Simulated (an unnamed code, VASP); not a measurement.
# Mn2Ga2S5: VASP beside the unnamed code, part 2 of 2

One calculation is typed for both programs; each brings its own data sets and cutoff. How far apart do they land?

VASP 6.6.1 and the unnamed code.

So far. Step 2 (VASP: single point, PBE, DFT+U): The run ends at a pressure of 1.33 GPa, with forces up to 0.60 eV/Å.

### 3. The unnamed code: single point, PBE, DFT+U

Level of this step: the unnamed code beside VASP: Kohn-Sham DFT, plane waves, PBE, DFT+U (unnamed code).

The unnamed code runs on its default PAW (the set named soft_2) files.

The same cell, functional, mesh and smearing now go to the unnamed code, which takes its cutoff from its data sets.

The input, input.yaml:

```yaml
crystal:
  lattice:
    - [3.7279544901, 0.0, 0.0]
    - [-1.8639772451, 3.2285032926, 0.0]
    - [0.0, 0.0, 15.333456]
  atoms:
    - { symbol: Mn, position: [0.33333333, 0.66666667, 0.401899], spin: 4.5 }
    - { symbol: Mn, position: [0.66666667, 0.33333333, 0.598101], spin: -4.5 }
    - { symbol: Ga, position: [0.33333333, 0.66666667, 0.828604] }
    - { symbol: Ga, position: [0.66666667, 0.33333333, 0.171396] }
    - { symbol: S, position: [0.0, 0.0, 0.5] }
    - { symbol: S, position: [0.33333333, 0.66666667, 0.68311] }
    - { symbol: S, position: [0.66666667, 0.33333333, 0.31689] }
    - { symbol: S, position: [0.33333333, 0.66666667, 0.105892] }
    - { symbol: S, position: [0.66666667, 0.33333333, 0.894108] }
hamiltonian:
  xc: pbe
  pseudopotentials: { kind: paw }
  hubbard: { sites: [{ species: Mn, l: d, u_eff: 4.0 }] }
magnetization:
  spin_polarized: true
kpoints:
  mp_grid: { grid: [8, 8, 2] }
scf:
  occupations: { method: fermi_dirac, width: 0.02 }
  n_extra_bands: 12
output:
  forces: true
  stress: true
  eigenvalues: true
```

Run with:

```sh
$ dft run input.yaml --threads 8 --pin off --max-ram 18432MiB --backend cpu --events-out ev --progress --plain --runs-dir out
```

Numbers of over 12 decimals in the logs are rounded to 6 here.

The program printed:

```text
Mn: projections on atomic orbitals take those of the free atom [Ne] 3s2 3p6 3d5 4s2, of charge +0.00 (hamiltonian.pseudopotentials.projection_atoms); the dataset's partial waves leave at most 9.0e-7 of an orbital's norm unspanned inside its sphere
Ga: projections on atomic orbitals take those of the free atom [Ar] 3d10 4s2 4p1, of charge +0.00 (hamiltonian.pseudopotentials.projection_atoms); the dataset's partial waves leave at most 1.1e-6 of an orbital's norm unspanned inside its sphere
S: projections on atomic orbitals take those of the free atom [Ne] 3s2 3p4, of charge +0.00 (hamiltonian.pseudopotentials.projection_atoms); the dataset's partial waves leave at most 1.6e-7 of an orbital's norm unspanned inside its sphere
scf.n_extra_bands = 12 over 43 filled bands (N_el = 86.0): the run solves 55 bands
Engine: dft, aarch64-unknown-linux-gnu
Pseudopotentials: kind: paw
Pseudopotential: Mn, paw, valence charge 15, recommended cutoff 420 eV (normal), Mn.paw
Pseudopotential: Ga, paw, valence charge 13, recommended cutoff 420 eV (normal), Ga.paw
Pseudopotential: S, paw, valence charge 6, recommended cutoff 420 eV (normal), S.paw
Functional definition: PBE
  parameter kappa = 0.804
  parameter beta = 0.066725
  exchange = pbe_x(kappa = kappa, mu = beta*pi^2/3)
  correlation = pbe_c(beta = beta)
Crystal: 9 atoms, lattice volume = 184.549 Å³
Basis set: ecut = 420 eV, 3639 PW (Γ), exchange–correlation on 50×50×216 points (8 copies of the dense FFT grid, shifted against one another)
Bands: 55, of which v1, the nominal top of the filled ones, is band 43 counted from 1 (42 counted from 0)
Symmetry: 6 space group operations
Space group: P3m1 (ITA 156), of the structure as read, at distance tolerance 5.7e-5 Å
Magnetic group: BNS 164.87 (UNI 1317), of the structure as read, at distance tolerance 5.7e-5 Å
k-points: 20 of 128 (time reversal used)
Non-local potential: Mn, projectors of the file, l = 0: 3, l = 1: 2, l = 2: 3, l = 3: 1
Non-local potential: Ga, projectors of the file, l = 0: 2, l = 1: 2, l = 2: 3, l = 3: 1
Non-local potential: S, projectors of the file, l = 0: 2, l = 1: 2, l = 2: 2
PAW form: soft (Blöchl's): semilocal exchange-correlation on the pseudo side does not see the compensation charge
PAW one-centre angular grid: Mn, 590 points (default); XC on 64 Gauss nodes
PAW one-centre angular grid: Ga, 590 points (default); XC on 64 Gauss nodes
PAW one-centre angular grid: S, 110 points (default); XC on 64 Gauss nodes
Initial density: superposition of atomic densities (chi_scale 0.1, normalization cell, long waves kept whole (reshape's long-wave potential 4.36 eV rms))
Starting moments: Σ|m| = 9 μB on 2 of 9 sites
Starting magnetic order: antiferromagnet; an inversion exchanges its spin sublattices: spin-degenerate at every k-point
Initial wavefunctions: pseudopotential atomic-orbital guess
Functional: x = pbe(κ = 0.804, μ = 0.219515), c = pbe(β = 0.066725)
SCF iter   1: F=—  HF=-19962.060771 eV  |F-HF|=—  |Δ(HF+E_count)|=         —  Δρ=2.76e-1 (↑2.76e-1 ↓2.76e-1)  dr2=2.64e3  dr2_m=4.12e1  M=0.001 μB ∫|m|=0.867 μB  β_m=0.30  ethr=3.10e-3  ⟨swp⟩=9.0  Hψ=10615  notcnv=0  defer=29
preconditioner: auto → Kerker (q_TF=auto, 2.402 Å⁻¹)  [metal: Δε(μ)=0.026 eV  Ē_g=10.946 eV  σ=0.020 eV  W_gap=0.31  n_scr=52 (ndim 8)  ℏωp=22.9 eV  f_vac=0.017  D(μ)=8.48/eV (n_scr^D=80)]
spin=Collinear: Kerker preconditioning applied to the charge; magnetization (m = ρ↑ − ρ↓) channel mixes plain (no charge-response kernel on spin).
SCF iter   2: F=—  HF=-19894.164166 eV  |F-HF|=—  |Δ(HF+E_count)|=    6.79e1  Δρ=8.35e-2 (↑8.35e-2 ↓8.35e-2)  dr2=1.59e2  dr2_m=1.01e0  M=0.000 μB ∫|m|=8.470 μB  β_m=1.00  ethr=3.10e-3  ⟨swp⟩=5.7  Hψ=6750  notcnv=0  defer=188
SCF iter   3: F=—  HF=-19885.490443 eV  |F-HF|=—  |Δ(HF+E_count)|=    8.67e0  Δρ=2.87e-2 (↑2.87e-2 ↓2.87e-2)  dr2=1.57e2  dr2_m=1.50e-1  M=0.000 μB ∫|m|=8.304 μB  β_m=1.00  ethr=3.10e-3  ⟨swp⟩=4.0  Hψ=5415  notcnv=0  defer=200
SCF iter   4: F=—  HF=-19880.646740 eV  |F-HF|=—  |Δ(HF+E_count)|=    4.84e0  Δρ=3.67e-2 (↑3.67e-2 ↓3.67e-2)  dr2=2.66e1  dr2_m=1.19e0  M=0.002 μB ∫|m|=9.277 μB  β_m=1.00  ethr=3.10e-3  ⟨swp⟩=5.5  Hψ=6093  notcnv=0  defer=170
SCF iter   5: F=—  HF=-19877.824979 eV  |F-HF|=—  |Δ(HF+E_count)|=    2.82e0  Δρ=1.63e-2 (↑1.63e-2 ↓1.63e-2)  dr2=6.15e0  dr2_m=6.17e-2  M=0.000 μB ∫|m|=9.600 μB  β_m=1.00  ethr=3.10e-3  ⟨swp⟩=8.0  Hψ=6626  notcnv=0  defer=118
SCF iter   6: F=—  HF=-19877.563227 eV  |F-HF|=—  |Δ(HF+E_count)|=   2.62e-1  Δρ=1.06e-2 (↑1.06e-2 ↓1.06e-2)  dr2=2.91e0  dr2_m=3.12e-2  M=0.000 μB ∫|m|=9.661 μB  β_m=0.30  ethr=3.10e-3  ⟨swp⟩=4.8  Hψ=4122  notcnv=0  defer=185
Mixer restart at iter 6: flushing history
spin-set hold released at iteration 6 (site moments contracting): the magnetisation degrees of freedom join the quasi-Newton model from the next iteration; the mixer history was flushed
SCF iter   7: F=—  HF=-19877.823672 eV  |F-HF|=—  |Δ(HF+E_count)|=   2.60e-1  Δρ=8.74e-3 (↑8.74e-3 ↓8.73e-3)  dr2=2.33e0  dr2_m=3.12e-2  M=0.000 μB ∫|m|=9.673 μB  β_m=0.65  ethr=3.10e-3  ⟨swp⟩=1.9  Hψ=2195  notcnv=0  defer=185
SCF iter   8: F=—  HF=-19878.093451 eV  |F-HF|=—  |Δ(HF+E_count)|=   2.70e-1  Δρ=2.95e-3 (↑2.94e-3 ↓2.95e-3)  dr2=1.23e0  dr2_m=3.02e-4  M=0.000 μB ∫|m|=9.709 μB  β_m=0.70  ethr=2.70e-3  ⟨swp⟩=4.7  Hψ=3368  notcnv=0  defer=167
SCF iter   9: F=—  HF=-19878.056896 eV  |F-HF|=—  |Δ(HF+E_count)|=   3.66e-2  Δρ=2.22e-3 (↑2.21e-3 ↓2.22e-3)  dr2=9.65e-1  dr2_m=1.32e-4  M=0.000 μB ∫|m|=9.706 μB  β_m=0.84  ethr=1.43e-3  ⟨swp⟩=2.3  Hψ=2572  notcnv=0  defer=167
[...]
SCF iter  12: F=—  HF=-19877.930820 eV  |F-HF|=—  |Δ(HF+E_count)|=   9.75e-3  Δρ=7.88e-4 (↑7.84e-4 ↓7.88e-4)  dr2=1.63e-2  dr2_m=2.38e-4  M=-0.000 μB ∫|m|=9.720 μB  β_m=0.73  ethr=5.08e-5  ⟨swp⟩=4.6  Hψ=4439  notcnv=0  defer=161
SCF iter  13: F=—  HF=-19877.929647 eV  |F-HF|=—  |Δ(HF+E_count)|=   1.17e-3  Δρ=3.23e-4 (↑3.23e-4 ↓3.23e-4)  dr2=3.55e-3  dr2_m=3.59e-5  M=0.000 μB ∫|m|=9.724 μB  β_m=0.86  ethr=1.90e-5  ⟨swp⟩=5.5  Hψ=4374  notcnv=0  defer=167
SCF iter  14: F=—  HF=-19877.929708 eV  |F-HF|=—  |Δ(HF+E_count)|=   6.07e-5  Δρ=1.47e-4 (↑1.47e-4 ↓1.46e-4)  dr2=4.46e-4  dr2_m=3.36e-6  M=-0.000 μB ∫|m|=9.725 μB  β_m=0.93  ethr=4.13e-6  ⟨swp⟩=4.4  Hψ=3438  notcnv=0  defer=167
SCF iter  15: F=—  HF=-19877.929771 eV  |F-HF|=—  |Δ(HF+E_count)|=   6.36e-5  Δρ=4.80e-5 (↑4.80e-5 ↓4.48e-5)  dr2=8.68e-5  dr2_m=2.72e-7  M=0.000 μB ∫|m|=9.725 μB  β_m=0.96  ethr=5.19e-7  ⟨swp⟩=2.1  Hψ=3017  notcnv=0  defer=163
SCF iter  16: F=—  HF=-19877.929772 eV  |F-HF|=—  |Δ(HF+E_count)|=   4.62e-7  Δρ=2.93e-5 (↑2.44e-5 ↓2.93e-5)  dr2=1.15e-5  dr2_m=7.19e-8  M=-0.000 μB ∫|m|=9.725 μB  β_m=0.98  ethr=1.01e-7  ⟨swp⟩=2.1  Hψ=2783  notcnv=0  defer=165
SCF iter  17: F=—  HF=-19877.929774 eV  |F-HF|=—  |Δ(HF+E_count)|=   2.35e-6  Δρ=1.78e-5 (↑1.15e-5 ↓1.78e-5)  dr2=1.80e-6  dr2_m=5.69e-8  M=0.000 μB ∫|m|=9.725 μB  β_m=0.93  ethr=1.34e-8  ⟨swp⟩=2.1  Hψ=3624  notcnv=0  defer=165
SCF iter  18: F=—  HF=-19877.929775 eV  |F-HF|=—  |Δ(HF+E_count)|=   3.54e-7  Δρ=9.29e-6 (↑9.04e-6 ↓9.29e-6)  dr2=5.27e-7  dr2_m=2.60e-8  M=-0.000 μB ∫|m|=9.725 μB  β_m=0.84  ethr=2.10e-9  ⟨swp⟩=2.2  Hψ=3745  notcnv=0  defer=165
iter 19 met the thresholds in force, and the SCF goes on: an eigenvalue changes by 0.57 meV, over its tolerance of 0.50 meV (output.eigenvalues, Limitations)
SCF iter  19: F=-19877.929775 eV  HF=-19877.929775 eV  |F-HF|=3.82e-8  |Δ(HF+E_count)|=   4.70e-8  Δρ=3.09e-6 (↑3.09e-6 ↓2.48e-6)  dr2=9.96e-8  dr2_m=1.72e-9  M=0.000 μB ∫|m|=9.725 μB  β_m=0.89  ethr=1.16e-10  ⟨swp⟩=14.7  Hψ=15508  notcnv=0
SCF iter  20: F=-19877.929775 eV  HF=-19877.929775 eV  |F-HF|=7.29e-9  |Δ(HF+E_count)|=   7.33e-8  Δρ=1.22e-6 (↑1.22e-6 ↓1.10e-6)  dr2=1.24e-8  dr2_m=2.64e-10  M=-0.000 μB ∫|m|=9.725 μB  ethr=1.16e-10  ⟨swp⟩=2.5  Hψ=7617  notcnv=0
SCF 1 converged in 20 iterations: F = -19877.929775 eV  dr2 = 1.24e-8
  greatest PAW one-centre occupation: 1.003 electrons in one spin orbital (limit 2), on the Mn atom at site 0 (counted from 0), in its partial waves of l = 1
SCF converged after 20 iterations
an eigenvalue changed by more than its tolerance at an iteration that met the thresholds in force, so the SCF went on 1 time: the last check found none over its tolerance
Magnetization: -0.0000 μB (43.0000 up, 43.0000 down)
Absolute magnetization: 9.7244 μB (∫|ρ↑−ρ↓|, with the PAW one-centre terms)
Spin contamination: 4.9750 ħ² per cell (⟨S²⟩ above its minimum at these occupations)
Per-site moments (μB) at R_I (Å): [(4.367550, 1.037961), (-4.367550, 1.037961), (-0.00955375, 0.920257), (0.00955377, 0.920257), (-6.442218375256704e-8, 1.083176), (-0.036058, 0.920257), (0.036058, 0.920257), (0.013928, 0.979752), (-0.013928, 0.979752)]
Free energy (F): -19877.929775 eV
Harris-Foulkes:  -19877.929775 eV  (|F-HF|=7.29e-9)
Internal energy: -19877.929775 eV  (E = F + TS)
E sigma→0 (E₀):  -19877.929775 eV
Entropy (-TS):   -0.000000 eV (-0.000 meV/atom)
Fermi energy:    7.533797 eV
--- Per-component energies (eV) ---
  E_band       = -852.302718
  E_kinetic    = 1360.421546
  E_local      = -12131.970300  (includes V_loc(G=0)·N_el)
  E_nonlocal   = 1502.457069
  E_hartree    = 5371.865197
  E_xc         = -843.714022
  E_vxc        = -834.364271  (∫ρ·V_xc dr)
  E_hubbard    = 1.294308  (on-site DFT+U / exact-exchange correction)
  E_vhub       = -18.546681  (the Hubbard potential's part of the band-sum identity)
  E_paw        = -9598.691770  (= ΣΔE_a)
  E_vpaw       = -1474.033783  (= ΣTr[D̂ρ^β])
  E_aug_tail   = -0.000226  (compensation charges beyond the density's cutoff)
  E_ewald      = -5539.591576
  E_smearing   = -0.000000  (= −TS)
  E_closure    = 0.000000  (closes the sum)
  Σ components = -19877.929775   (vs F -19877.929775, Δ=0.00e0)
--- Forces (eV/Å), atoms counted from 1 ---
  atom   1  Mn    -0.00000000    -0.00000000     0.13813408
  atom   2  Mn     0.00000000     0.00000000    -0.13813438
  atom   3  Ga    -0.00000000    -0.00000000    -0.25397507
  atom   4  Ga     0.00000000     0.00000000     0.25397730
  atom   5  S      0.00000000     0.00000000    -0.00000072
  atom   6  S     -0.00000000    -0.00000000     0.59039662
  atom   7  S      0.00000000     0.00000000    -0.59039920
  atom   8  S     -0.00000000    -0.00000000     0.03103432
  atom   9  S      0.00000000     0.00000000    -0.03103628
  max |Σ_I F_I| component: 3.34e-6 eV/Å
--- Stress (GPa, compression-positive) ---
        1.990981       0.000000      -0.000000
        0.000000       1.990981      -0.000000
       -0.000000      -0.000000       1.212073
  P = ⅓ Tr σ = 1.7313 GPa (17.313 kbar)
--- Band table (eV; the first three rows and the last of 40) ---
  k-point 0 ↑: bands = [... 39 lower, 6.5120, 6.5120, 7.2790, 7.2790, 7.7601, 8.2723, 10.5702, 10.5851, ... 8 higher]
  k-point 1 ↑: bands = [... 39 lower, 6.5106, 6.5106, 7.2793, 7.2793, 7.9877, 8.1779, 10.5775, 10.5851, ... 8 higher]
  k-point 2 ↑: bands = [... 39 lower, 5.9778, 6.3387, 6.7415, 7.1865, 8.5554, 8.9012, 10.4463, 10.5879, ... 8 higher]
  k-point 19 ↓: bands = [... 39 lower, 4.6412, 4.8891, 5.8127, 6.5434, 9.6047, 9.7970, 10.2880, 10.5348, ... 8 higher]
Occupation matrices written to <dir>
```

Run time: 25 s. Hardware: 8 threads of Arm Neoverse N1, shared host; peak memory 1 GiB.

The column dr2 measures how far the density is from self-consistency, as an energy; F and HF (Harris–Foulkes) agree once it is small.

The run ends at a pressure of 1.73 GPa, with forces up to 0.59 eV/Å.

### 4. Differences

Known differences besides the PAW data sets themselves: U acts on the PAW sphere in VASP and on atomic orbitals in the unnamed code, so only states and trends compare; the data sets hold 86 valence electrons in the unnamed code (default PAW (the set named soft_2) files) and 82 in VASP; the cutoff is 420 eV in the unnamed code and 350 eV in VASP (PREC = Normal); site moments are counted in spheres of each program's own size. Total energies have different zeros and are not compared.

The two programs side by side:

```csv
quantity,unnamed code,VASP,difference
pressure (GPa),1.73,1.33,+0.40
gap on the k mesh (eV),0.481,0.474,+0.007
moment on Mn1 (μB),4.37,4.51,-0.14
moment on Mn2 (μB),-4.37,-4.51,+0.14
```

Forces (eV/Å; atoms numbered as in POSCAR):

```csv
atom,"unnamed code x, y, z","VASP x, y, z"
Mn1,"0.000, 0.000, 0.138","0.000, 0.000, 0.189"
Mn2,"0.000, 0.000, -0.138","0.000, 0.000, -0.189"
Ga3,"0.000, 0.000, -0.254","0.000, 0.000, -0.281"
Ga4,"0.000, 0.000, 0.254","0.000, 0.000, 0.281"
S5,"0.000, 0.000, 0.000","0.000, 0.000, 0.000"
S6,"0.000, 0.000, 0.590","0.000, 0.000, 0.600"
S7,"0.000, 0.000, -0.590","0.000, 0.000, -0.600"
S8,"0.000, 0.000, 0.031","0.000, 0.000, 0.020"
S9,"0.000, 0.000, -0.031","0.000, 0.000, -0.020"
```

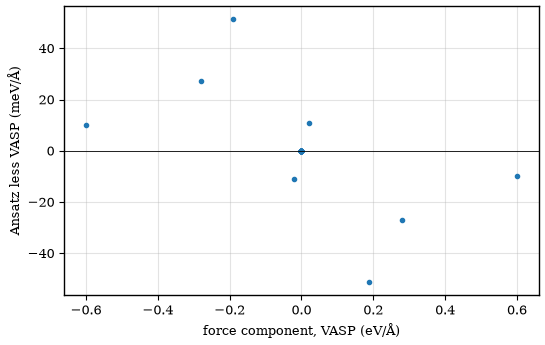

Difference of the force components against their size.

The forces differ by 16 meV/Å r.m.s., which is 8.7 % of the r.m.s. force of 0.19 eV/Å (both taken over all components).

### 5. What came out

| Item | Value |
| --- | --- |
| difference in moment on Mn1 (single point, PBE, DFT+U) | -0.14 μB |

**Reading.** The difference in moment on Mn1 is -0.14 μB (single point, PBE, DFT+U). How closely two codes agree says nothing of how well the functional describes the real material.

[Lines on the potential files, build, host, timing and source positions are cut from VASP's logs without a mark.]

[Logs are printed without paths, hosts, clocks, repeated set-up lines and the standing remarks that a program may print on its own settings, such as how far it seeks lower states.]

[Hosts, paths, dates, database ids (printed as entryN), source tags and the programs' standing remarks are cut or masked in the printed files.]
